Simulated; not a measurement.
# Band structure of BaTiO₃

BaTiO₃ in the tetragonal space group P4mm; a = 4.000 Å and c = 4.018 Å. The plot shows bands calculated with the PBE functional (a plane-wave cutoff of 420 eV and 6 × 6 × 6 k-points). Dots are the computed points. Zero is the top of the valence band.

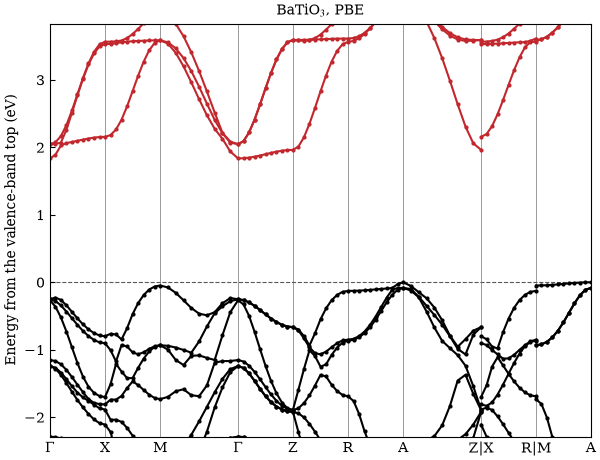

Along this path the valence-band top lies at A and the conduction-band bottom at Γ. The gap between them is 1.84 eV and indirect; the smallest vertical gap is 2.09 eV, at Γ. Gaps from PBE tend to fall short of measured ones, often by a third or more. Spin–orbit coupling isn't included.

Cost of the run (SCF and bands, PBE, BaTiO3, 5 atoms, k-mesh 6×6×6, cutoff 420 eV): 6.5 s of wall time on 1 × NVIDIA H100 80GB HBM3 (shared by up to 3 runs) with 4 threads of AMD EPYC 7R13 (Zen 3), shared host.
